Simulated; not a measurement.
**Work function of Ag(110): what the settings cost and change**

How far do functional and pseudopotentials move the work function of Ag(110), and at what cost?

Program: an electronic-structure code. Level of theory: plane-wave DFT, PBE, built-in PAW, in the first sound run; inputs show where later runs differ. Results are calculated unless marked as measured.

The experiments to compare with:

For Ag (clean (110) face, a compiled value), “Anisotropic work function of elemental crystals” (2019, arxiv:1902.07811) quotes earlier work: work function (clean (110) face, a compiled value) 4.1 eV.

## 1. Starting point

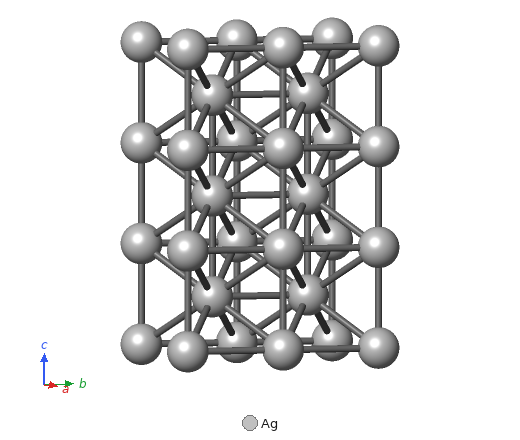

Start, viewed from the side, with the c axis up; silver light grey. 1×2×1 cells are drawn. Some periodic images of atoms are drawn too.

The cell holds 7 atoms: 7 Ag. Cell: a = 4.090 Å, b = 2.892 Å, c = 26.676 Å, α = 90.0°, β = 90.0°, γ = 90.0°. Vacuum lies along c.

## 2. Run, setting PBE, built-in PAW (420 eV)

A work function rests on the faint tail of the density, so the SCF threshold is tight. PBE on the default files comes first; the next runs keep the geometry and change functional or files, each at the cutoff that its files recommend; a relaxation and, for heavy metals, spin-orbit coupling close the ladder.

File input.yaml:

```yaml
crystal:
  lattice:
    - [4.09, 0.0, 0.0]
    - [0.0, 2.8920667351, 0.0]
    - [0.0, 0.0, 26.6762002052]
  atoms:
    - { symbol: Ag, position: [0.0, 0.0, 0.3373793843] }
    - { symbol: Ag, position: [0.5, 0.5, 0.3915862562] }
    - { symbol: Ag, position: [0.0, 0.0, 0.4457931281] }
    - { symbol: Ag, position: [0.5, 0.5, 0.5] }
    - { symbol: Ag, position: [0.0, 0.0, 0.5542068719] }
    - { symbol: Ag, position: [0.5, 0.5, 0.6084137438] }
    - { symbol: Ag, position: [0.0, 0.0, 0.6626206157] }
kpoints:
  mp_grid: { grid: [10, 14, 1] }
hamiltonian:
  xc: pbe
scf:
  occupations: { method: fermi_dirac, width: 0.1 }
  convergence: { dr2_threshold: 1.0e-09 }
efield:
  axis: 3
  dipole_correction: true
  ramp_position: 0.97
  ramp_width: 0.06
output:
  write_potential: true
  write_density: true
  volumetric_format: npy
  elf: true
```

The run is started by

```console
$ dft run input.yaml --threads 4 --pin off --max-ram 6144MiB --backend cpu --events-out ev --progress --plain --runs-dir out
```

Numbers of over 12 decimals in the logs are rounded to 6 here.

Log:

```text
Engine: dft, aarch64-unknown-linux-gnu
Pseudopotentials: kind: paw
Pseudopotential: Ag, paw, valence charge 19, recommended cutoff 420 eV (normal), Ag.paw
Functional definition: PBE
  parameter kappa = 0.804
  parameter beta = 0.066725
  exchange = pbe_x(kappa = kappa, mu = beta*pi^2/3)
  correlation = pbe_c(beta = beta)
Crystal: 7 atoms, lattice volume = 315.541 Å³
Basis set: ecut = 420 eV, 6169 PW (Γ)
Bands: 80, of which v1, the nominal top of the filled ones, is band 67 counted from 1 (66 counted from 0)
Symmetry: 4 space group operations
k-points: 48 of 140
Non-local potential: Ag, projectors of the file, l = 0: 3, l = 1: 2, l = 2: 2, l = 3: 1
PAW form: soft (Blöchl's): semilocal exchange-correlation on the pseudo side does not see the compensation charge
PAW one-centre angular grid: Ag, 590 points (default); XC on 64 Gauss nodes
Initial density: superposition of atomic densities (neutral atoms: chi_scale 0, normalization atom), corrected by the library's trained network
Initial wavefunctions: pseudopotential atomic-orbital guess
Functional: x = pbe(κ = 0.804, μ = 0.219515), c = pbe(β = 0.066725)
SCF iter   1: F=—  HF=-53132.539780 eV  |F-HF|=—  |Δ(HF+E_count)|=         —  Δρ=9.95e-4  dr2=4.38e-3  ethr=1.77e-3  p=0.000 e·Å  D=2.15e-14 V/Å  ΔV_dip=-0.00 eV  dr2_dipole=1.35e-8  V_vac-E_F(+/−)=4.06/4.06 eV  ⟨swp⟩=7.5  Hψ=15572  notcnv=0  defer=74
efield: sawtooth ramp at fractional position 0.9700 (set: `efield.ramp_position`, or a place that a band, a saddle search or an elastic batch's reference lends), width 0.0600; the density the first Hamiltonian is built on has a dipole p = 0.000 e·Å; the dipole correction subtracts the counter field D = 2.15e-14 V/Å, which shifts the + side's vacuum level by -0.00 eV against the − side's; the planar-averaged density in the ramp window peaks in size at 4.6e-6 e/Å³
preconditioner: auto → LDOS  [metal: Δε(μ)=0.044 eV  Ē_g=9.019 eV  σ=0.100 eV  W_gap=0.11  n_scr=64 (ndim 8)  ℏωp=18.3 eV  f_vac=0.575  D(μ)=2.00/eV (n_scr^D=8)  β→1.0]
SCF iter   2: F=—  HF=-53132.548179 eV  |F-HF|=—  |Δ(HF+E_count)|=   8.40e-3  Δρ=1.07e-3  dr2=3.56e-3  ethr=3.29e-6  p=-0.000 e·Å  D=-1.84e-6 V/Å  ΔV_dip=0.00 eV  dr2_dipole=1.40e-8  V_vac-E_F(+/−)=4.12/4.12 eV  ⟨swp⟩=3.0  Hψ=9521  notcnv=0  defer=146
SCF iter   3: F=—  HF=-53132.547240 eV  |F-HF|=—  |Δ(HF+E_count)|=   9.39e-4  Δρ=2.07e-4  dr2=1.09e-4  ethr=2.68e-6  p=-0.000 e·Å  D=-1.48e-8 V/Å  ΔV_dip=0.00 eV  dr2_dipole=3.35e-9  V_vac-E_F(+/−)=4.11/4.11 eV  ⟨swp⟩=2.6  Hψ=6688  notcnv=0  defer=146
SCF iter   4: F=—  HF=-53132.547265 eV  |F-HF|=—  |Δ(HF+E_count)|=   2.47e-5  Δρ=4.82e-5  dr2=9.32e-6  ethr=8.21e-8  p=0.000 e·Å  D=3.21e-7 V/Å  ΔV_dip=-0.00 eV  dr2_dipole=2.42e-10  V_vac-E_F(+/−)=4.12/4.12 eV  ⟨swp⟩=2.4  Hψ=6652  notcnv=0  defer=146
SCF iter   5: F=—  HF=-53132.547297 eV  |F-HF|=—  |Δ(HF+E_count)|=   3.22e-5  Δρ=2.07e-5  dr2=1.20e-6  ethr=7.01e-9  p=0.000 e·Å  D=3.11e-7 V/Å  ΔV_dip=-0.00 eV  dr2_dipole=6.50e-12  V_vac-E_F(+/−)=4.12/4.12 eV  ⟨swp⟩=2.5  Hψ=7199  notcnv=0  defer=144
SCF iter   6: F=—  HF=-53132.547297 eV  |F-HF|=—  |Δ(HF+E_count)|=   3.43e-7  Δρ=5.39e-6  dr2=7.76e-8  ethr=9.03e-10  p=0.000 e·Å  D=1.55e-7 V/Å  ΔV_dip=-0.00 eV  dr2_dipole=4.96e-14  V_vac-E_F(+/−)=4.12/4.12 eV  ⟨swp⟩=2.0  Hψ=5546  notcnv=0  defer=144
SCF iter   7: F=—  HF=-53132.547297 eV  |F-HF|=—  |Δ(HF+E_count)|=   6.40e-8  Δρ=1.89e-6  dr2=9.10e-9  ethr=5.83e-11  p=0.000 e·Å  D=7.28e-8 V/Å  ΔV_dip=-0.00 eV  dr2_dipole=8.28e-15  V_vac-E_F(+/−)=4.12/4.12 eV  ⟨swp⟩=2.6  Hψ=6980  notcnv=0  defer=144
SCF iter   8: F=-53132.547297 eV  HF=-53132.547297 eV  |F-HF|=6.69e-10  |Δ(HF+E_count)|=   2.02e-8  Δρ=5.07e-7  dr2=7.46e-10  ethr=1.00e-12  p=0.000 e·Å  D=1.98e-8 V/Å  ΔV_dip=-0.00 eV  dr2_dipole=2.71e-15  V_vac-E_F(+/−)=4.12/4.12 eV  ⟨swp⟩=12.0  Hψ=15712  notcnv=0
SCF 1 converged in 8 iterations: F = -53132.547297 eV  dr2 = 7.46e-10
  greatest PAW one-centre occupation: 1.000 electrons in one spin orbital (limit 2), on the Ag atom at site 3 (counted from 0), in its partial waves of l = 0
WARN: The output density's exchange-correlation potential varies sharply where the density is thin. Do not read a vacuum level from v_tot or v_xc, or from such a field of the output density. On a cell that repeats whose density bears no net charge and no dipole along the vacuum's axis use v_es (v_loc + v_h of the components); under efield.dipole_correction with no amplitude use v_es + v_field, which holds any externa [...]
SCF converged after 8 iterations
Free energy (F): -53132.547297 eV
Harris-Foulkes:  -53132.547297 eV  (|F-HF|=6.69e-10)
Internal energy: -53132.481275 eV  (E = F + TS)
E sigma→0 (E₀):  -53132.514286 eV
Entropy (-TS):   -0.066022 eV (-9.432 meV/atom)
Fermi energy:    4.035171 eV
Dipole field:    D = -0.000000 V/Å  (p = -0.000000 e·Å, saw-weighted, corrected)
Work function:   Φ+ = 4.1199 eV   Φ− = 4.1199 eV
Levels:          The Fermi level and band energies are counted from a zero that moves with the ramp; work functions are not
--- Per-component energies (eV) ---
  E_band       = -3397.338918
  E_kinetic    = 3691.500617
  E_local      = -248813.693230  (includes V_loc(G=0)·N_el)
  E_nonlocal   = 561.550267
  E_hartree    = 122844.399093
  E_xc         = -1291.999003
  E_vxc        = -1641.257984  (∫ρ·V_xc dr)
  E_paw        = -27316.123729  (= ΣΔE_a)
  E_vpaw       = -2884.242360  (= ΣTr[D̂ρ^β])
  E_aug_tail   = 0.002282  (compensation charges beyond the density's cutoff)
  E_efield     = 0.000000  (sawtooth field / dipole correction)
  E_vefield    = 0.000000  (∫n·V_field dr)
  E_ewald      = 97191.882428
  E_smearing   = -0.066022  (= −TS)
  E_closure    = -0.000000  (closes the sum)
  Σ components = -53132.547297   (vs F -53132.547297, Δ=0.00e0)
--- Band table (eV; the first three rows and the last of 48) ---
  k-point 0: bands = [... 63 lower, 1.1181, 1.2337, 1.2345, 2.6476, 4.4441, 6.2494, 6.3407, 7.7675, ... 9 higher]
  k-point 1: bands = [... 63 lower, 1.1483, 1.1912, 1.2562, 2.7228, 4.5474, 6.4491, 6.4935, 7.8622, ... 9 higher]
  k-point 2: bands = [... 63 lower, 1.1127, 1.2294, 1.3257, 2.9470, 4.8445, 6.7594, 7.1569, 8.1415, ... 9 higher]
  k-point 47: bands = [... 63 lower, 4.2300, 4.3032, 5.7261, 5.9413, 7.5380, 7.6705, 7.6928, 7.9383, ... 9 higher]
```

Elapsed: 78 s, on 4 threads of Arm Neoverse N1, shared host; peak memory 1.5 GiB.

This step gave:

- energy at zero smearing: -53132.5143 eV
- work function, upper face: 4.120 eV

Running mean over 1.446 Å of the planar mean; the ramp of the sawtooth is left out. Table of electron's electrostatic potential energy less the Fermi level by z:

| z (Å) | electron's electrostatic potential energy less the Fermi level (eV) |
| --- | --- |
| 4 | 4.12 |
| 5 | 4.12 |
| 6 | 4.10 |
| 7 | 3.85 |
| 8 | 0.769 |
| 9 | -4.98 |
| 10 | -5.96 |
| 11 | -6.08 |
| 12 | -6.08 |
| 13 | -6.08 |
| 14 | -6.08 |
| 15 | -6.08 |
| 16 | -6.06 |
| 17 | -5.87 |
| 18 | -3.59 |
| 19 | 2.47 |
| 20 | 4.00 |
| 21 | 4.11 |
| 22 | 4.12 |
| 23 | 4.12 |

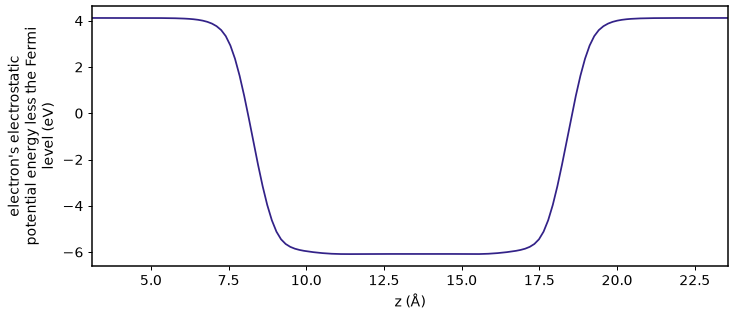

Electron's electrostatic potential energy less the Fermi level, plotted against z.

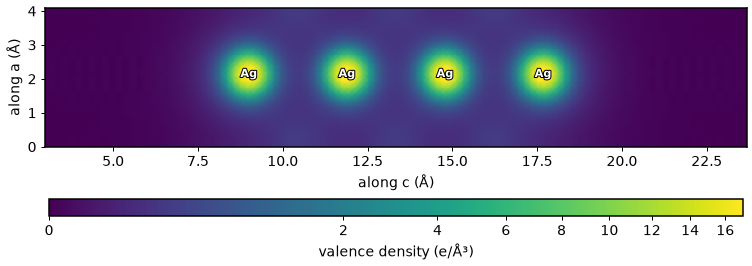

Valence density in the ca plane at fractional y = 0.000, with atoms of Ag within 0.2 Å of it. It is the smooth field of the valence electrons, not physical close to the nuclei. The map starts off the cell's origin, so that atoms lie inside it. The colour scale is stretched toward low values. The far vacuum is left out of the map.

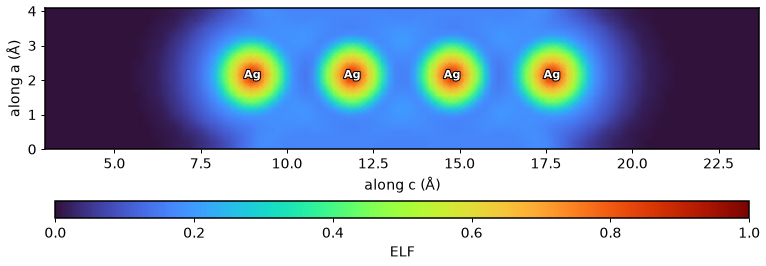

ELF in the ca plane at fractional y = 0.000, with atoms of Ag within 0.2 Å of it. It is the smooth field of the valence electrons, not physical close to the nuclei. The map starts off the cell's origin, so that atoms lie inside it. The far vacuum is left out of the map.

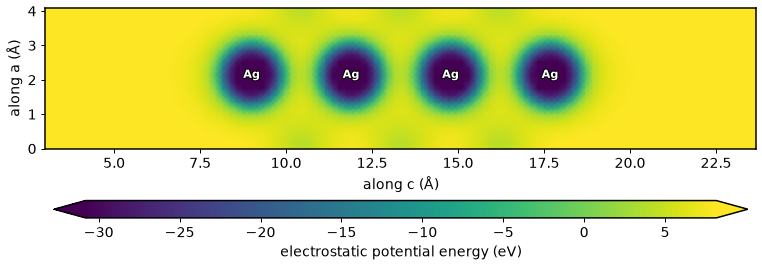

Electrostatic potential energy in the ca plane at fractional y = 0.000, with atoms of Ag within 0.2 Å of it. With pseudopotentials it is smooth inside the atoms' cores, unlike the true potential. The map starts off the cell's origin, so that atoms lie inside it. The far vacuum is left out of the map.

The work function is 4.120 eV.

## 3. Run

This step: plane-wave DFT, LDA, built-in PAW.

input.yaml: that of step 2 with these lines changed.

```diff
@@ -16,3 +16,3 @@
 hamiltonian:
-  xc: pbe
+  xc: lda
 scf:
@@ -29,2 +29 @@
   volumetric_format: npy
-  elf: true
```

Log:

```text
[...]
Crystal: 7 atoms, lattice volume = 315.541 Å³
Basis set: ecut = 420 eV, 6169 PW (Γ)
Bands: 80, of which v1, the nominal top of the filled ones, is band 67 counted from 1 (66 counted from 0)
Symmetry: 4 space group operations
k-points: 48 of 140
[...]
k-point 0: bands = [... 63 lower, 0.7852, 0.8678, 0.9005, 2.2425, 4.0350, 5.7894, 5.9807, 7.4320, ... 9 higher]
  k-point 1: bands = [... 63 lower, 0.8131, 0.8580, 0.8876, 2.3154, 4.1378, 6.0365, 6.0905, 7.6064, ... 9 higher]
  k-point 2: bands = [... 63 lower, 0.7774, 0.8960, 0.9486, 2.5330, 4.4332, 6.4038, 6.7060, 8.0365, ... 9 higher]
  k-point 47: bands = [... 63 lower, 3.7984, 3.8733, 5.2997, 5.5160, 7.1097, 7.1985, 7.2189, 7.4616, ... 9 higher]
[key lines of the parts left out:]
SCF converged after 9 iterations
Free energy (F): -52204.802691 eV
Fermi energy:    3.604717 eV
Dipole field:    D = -0.000000 V/Å  (p = -0.000000 e·Å, saw-weighted, corrected)
Work function:   Φ+ = 4.5364 eV   Φ− = 4.5364 eV
```

Elapsed: 79 s, on 4 threads; peak memory 1.5 GiB.

The work function is 4.536 eV, +0.416 eV from the run “PBE, built-in PAW (420 eV)”, at 1.0 times its CPU time.

## 4. Run

This step: plane-wave DFT, PBEsol, built-in PAW.

input.yaml: that of step 3 with these lines changed.

```diff
@@ -16,3 +16,3 @@
 hamiltonian:
-  xc: lda
+  xc: pbesol
 scf:
```

Log:

```text
[...]
Crystal: 7 atoms, lattice volume = 315.541 Å³
Basis set: ecut = 420 eV, 6169 PW (Γ)
Bands: 80, of which v1, the nominal top of the filled ones, is band 67 counted from 1 (66 counted from 0)
Symmetry: 4 space group operations
k-points: 48 of 140
[...]
k-point 0: bands = [... 63 lower, 1.0346, 1.1291, 1.1543, 2.5190, 4.3195, 6.0642, 6.2518, 7.7066, ... 9 higher]
  k-point 1: bands = [... 63 lower, 1.0679, 1.1099, 1.1494, 2.5924, 4.4225, 6.3110, 6.3613, 7.8502, ... 9 higher]
  k-point 2: bands = [... 63 lower, 1.0322, 1.1496, 1.2126, 2.8116, 4.7184, 6.6739, 6.9800, 8.1308, ... 9 higher]
  k-point 47: bands = [... 63 lower, 4.0484, 4.1245, 5.5523, 5.7711, 7.3692, 7.5174, 7.5380, 7.7828, ... 9 higher]
[key lines of the parts left out:]
SCF converged after 9 iterations
Free energy (F): -52653.932453 eV
Fermi energy:    3.877148 eV
Dipole field:    D = -0.000000 V/Å  (p = -0.000000 e·Å, saw-weighted, corrected)
Work function:   Φ+ = 4.2369 eV   Φ− = 4.2369 eV
```

Elapsed: 82 s, on 4 threads; peak memory 1.5 GiB; 5.3 min of CPU time.

The work function is 4.237 eV, +0.117 eV from the run “PBE, built-in PAW (420 eV)”, at 1.1 times its CPU time.

## 5. Run

This step: plane-wave DFT, RPBE, built-in PAW.

input.yaml: that of step 4 with these lines changed.

```diff
@@ -16,3 +16,3 @@
 hamiltonian:
-  xc: pbesol
+  xc: rpbe
 scf:
```

Log:

```text
[...]
Crystal: 7 atoms, lattice volume = 315.541 Å³
Basis set: ecut = 420 eV, 6169 PW (Γ)
Bands: 80, of which v1, the nominal top of the filled ones, is band 67 counted from 1 (66 counted from 0)
Symmetry: 4 space group operations
k-points: 48 of 140
[...]
k-point 0: bands = [... 63 lower, 1.2514, 1.3699, 1.3882, 2.8244, 4.6217, 6.4465, 6.4635, 7.7233, ... 9 higher]
  k-point 1: bands = [... 63 lower, 1.2858, 1.3261, 1.4109, 2.9005, 4.7252, 6.5705, 6.6893, 7.8171, ... 9 higher]
  k-point 2: bands = [... 63 lower, 1.2499, 1.3655, 1.4847, 3.1276, 5.0228, 6.8776, 7.3502, 8.0945, ... 9 higher]
  k-point 47: bands = [... 63 lower, 4.4164, 4.4893, 5.9088, 6.1254, 7.7221, 7.8654, 7.8889, 8.1334, ... 9 higher]
[key lines of the parts left out:]
SCF converged after 9 iterations
Free energy (F): -53188.647935 eV
Fermi energy:    4.219969 eV
Dipole field:    D = -0.000000 V/Å  (p = -0.000000 e·Å, saw-weighted, corrected)
Work function:   Φ+ = 3.9218 eV   Φ− = 3.9218 eV
```

It took 80 s on 4 threads; peak memory 1.5 GiB; 5.2 min of CPU time.

The work function is 3.922 eV, -0.198 eV from the run “PBE, built-in PAW (420 eV)”, at 1.0 times its CPU time.

## 6. Run

This step: plane-wave DFT, r2SCAN, built-in PAW.

input.yaml: that of step 5 with these lines changed.

```diff
@@ -16,3 +16,3 @@
 hamiltonian:
-  xc: rpbe
+  xc: r2scan
 scf:
```

Log:

```text
[...]
Crystal: 7 atoms, lattice volume = 315.541 Å³
Basis set: ecut = 500 eV, 8029 PW (Γ), exchange–correlation on 120×96×800 points (64 copies of the dense FFT grid, shifted against one another)
Bands: 80, of which v1, the nominal top of the filled ones, is band 67 counted from 1 (66 counted from 0)
Symmetry: 4 space group operations
k-points: 48 of 140
[...]
k-point 0: bands = [... 63 lower, 0.8058, 0.9212, 1.0201, 2.5833, 4.4897, 6.4409, 6.4429, 7.9142, ... 9 higher]
  k-point 1: bands = [... 63 lower, 0.8371, 0.8804, 1.0475, 2.6649, 4.5969, 6.5543, 6.6861, 8.0093, ... 9 higher]
  k-point 2: bands = [... 63 lower, 0.8012, 0.9185, 1.1404, 2.9078, 4.9057, 6.8733, 7.3577, 8.2902, ... 9 higher]
  k-point 47: bands = [... 63 lower, 4.3574, 4.4240, 5.8689, 6.0855, 7.7137, 7.8100, 7.8295, 8.1115, ... 9 higher]
[key lines of the parts left out:]
SCF converged after 13 iterations
Free energy (F): -53226.034311 eV
Fermi energy:    4.074939 eV
Dipole field:    D = 0.000001 V/Å  (p = 0.000001 e·Å, saw-weighted, corrected)
Work function:   Φ+ = 4.0525 eV   Φ− = 4.0526 eV
```

Elapsed: 6.1 min, on 4 threads; peak memory 2.3 GiB; 15 min of CPU time.

The work function is 4.053 eV, -0.067 eV from the run “PBE, built-in PAW (420 eV)”, at 3.0 times its CPU time.

## 7. Run

This step: plane-wave DFT, PBE, JTH PAW.

input.yaml: that of step 6 with these lines changed.

```diff
@@ -16,3 +16,4 @@
 hamiltonian:
-  xc: r2scan
+  xc: pbe
+  pseudopotentials: { kind: paw, source: jth }
 scf:
```

Log:

```text
[...]
k-point 0: bands = [... 35 lower, -0.3968, -0.2837, -0.2736, 1.1467, 2.9466, 4.7792, 4.8483, 6.2752, ... 4 higher]
  k-point 1: bands = [... 35 lower, -0.3685, -0.3252, -0.2515, 1.2223, 3.0501, 4.9564, 5.0215, 6.3697, ... 4 higher]
  k-point 2: bands = [... 35 lower, -0.4039, -0.2879, -0.1801, 1.4479, 3.3476, 5.2662, 5.6811, 6.6486, ... 4 higher]
  k-point 47: bands = [... 35 lower, 2.7496, 2.8229, 4.2399, 4.4564, 6.0484, 6.1706, 6.1935, 6.4443, ... 4 higher]
[key lines of the parts left out:]
SCF converged after 11 iterations
Free energy (F): -33842.254762 eV
Fermi energy:    2.543450 eV
Dipole field:    D = -0.000000 V/Å  (p = -0.000000 e·Å, saw-weighted, corrected)
Work function:   Φ+ = 4.1156 eV   Φ− = 4.1156 eV
```

Wall time 5.4 min (4 threads); peak memory 4.9 GiB.

The work function is 4.116 eV, -0.004 eV from the run “PBE, built-in PAW (420 eV)”, at 3.8 times its CPU time.

## 8. Run

This step: plane-wave DFT, PBE, norm-conserving.

input.yaml: that of step 7 with these lines changed.

```diff
@@ -17,3 +17,3 @@
   xc: pbe
-  pseudopotentials: { kind: paw, source: jth }
+  pseudopotentials: { kind: nc }
 scf:
```

Log:

```text
[...]
Crystal: 7 atoms, lattice volume = 315.541 Å³
Basis set: ecut = 960 eV, 21353 PW (Γ)
Bands: 80, of which v1, the nominal top of the filled ones, is band 67 counted from 1 (66 counted from 0)
Symmetry: 4 space group operations
k-points: 48 of 140
[...]
k-point 0: bands = [... 63 lower, 1.1555, 1.2715, 1.2731, 2.6865, 4.4827, 6.2870, 6.3789, 7.8094, ... 9 higher]
  k-point 1: bands = [... 63 lower, 1.1862, 1.2288, 1.2948, 2.7617, 4.5860, 6.4873, 6.5313, 7.9042, ... 9 higher]
  k-point 2: bands = [... 63 lower, 1.1506, 1.2672, 1.3641, 2.9858, 4.8832, 6.7976, 7.1951, 8.1837, ... 9 higher]
  k-point 47: bands = [... 63 lower, 4.2680, 4.3410, 5.7650, 5.9798, 7.5774, 7.7094, 7.7316, 7.9765, ... 9 higher]
[key lines of the parts left out:]
SCF converged after 9 iterations
Free energy (F): -29503.671572 eV
Fermi energy:    4.073473 eV
Dipole field:    D = -0.000000 V/Å  (p = -0.000000 e·Å, saw-weighted, corrected)
Work function:   Φ+ = 4.1195 eV   Φ− = 4.1195 eV
```

Wall time 4.4 min (4 threads); peak memory 4.2 GiB; 17 min of CPU time.

The work function is 4.119 eV, -0.000 eV from the run “PBE, built-in PAW (420 eV)”, at 3.5 times its CPU time.

## 9. Slab

This step: plane-wave DFT, LDA, norm-conserving.

input.yaml: that of step 8 with these lines changed.

```diff
@@ -16,3 +16,3 @@
 hamiltonian:
-  xc: pbe
+  xc: lda
   pseudopotentials: { kind: nc }
```

Log:

```text
[...]
Crystal: 7 atoms, lattice volume = 315.541 Å³
Basis set: ecut = 1170.089609 eV, 28571 PW (Γ)
Bands: 80, of which v1, the nominal top of the filled ones, is band 67 counted from 1 (66 counted from 0)
Symmetry: 4 space group operations
k-points: 48 of 140
[...]
k-point 0: bands = [... 63 lower, 0.8147, 0.8965, 0.9302, 2.2705, 4.0627, 5.8167, 6.0096, 7.4592, ... 9 higher]
  k-point 1: bands = [... 63 lower, 0.8427, 0.8875, 0.9163, 2.3433, 4.1654, 6.0639, 6.1193, 7.6337, ... 9 higher]
  k-point 2: bands = [... 63 lower, 0.8068, 0.9255, 0.9771, 2.5607, 4.4607, 6.4324, 6.7335, 8.0692, ... 9 higher]
  k-point 47: bands = [... 63 lower, 3.8241, 3.8991, 5.3258, 5.5424, 7.1363, 7.2277, 7.2482, 7.4910, ... 9 higher]
[key lines of the parts left out:]
SCF converged after 10 iterations
Free energy (F): -29519.605152 eV
Fermi energy:    3.631836 eV
Dipole field:    D = -0.000000 V/Å  (p = -0.000000 e·Å, saw-weighted, corrected)
Work function:   Φ+ = 4.5394 eV   Φ− = 4.5394 eV
```

Run time: 6.6 min. Hardware: 4 threads; peak memory 5.5 GiB; 26 min of CPU time.

The work function is 4.539 eV, +0.419 eV from the run “PBE, built-in PAW (420 eV)”, at 5.2 times its CPU time.

(Part 1 of 2 ends here.)

[Logs are printed without paths, hosts, clocks, repeated set-up lines and the standing remarks that a program may print on its own settings, such as how far it seeks lower states.]

[Hosts, paths, dates, database ids (printed as entryN), source tags and the programs' standing remarks are cut or masked in the printed files.]

[Maps of the electrostatic potential energy from the program leave out the sawtooth potential of an applied field or a dipole correction, so their vacuum need not be flat; planar profiles and work functions include it.]
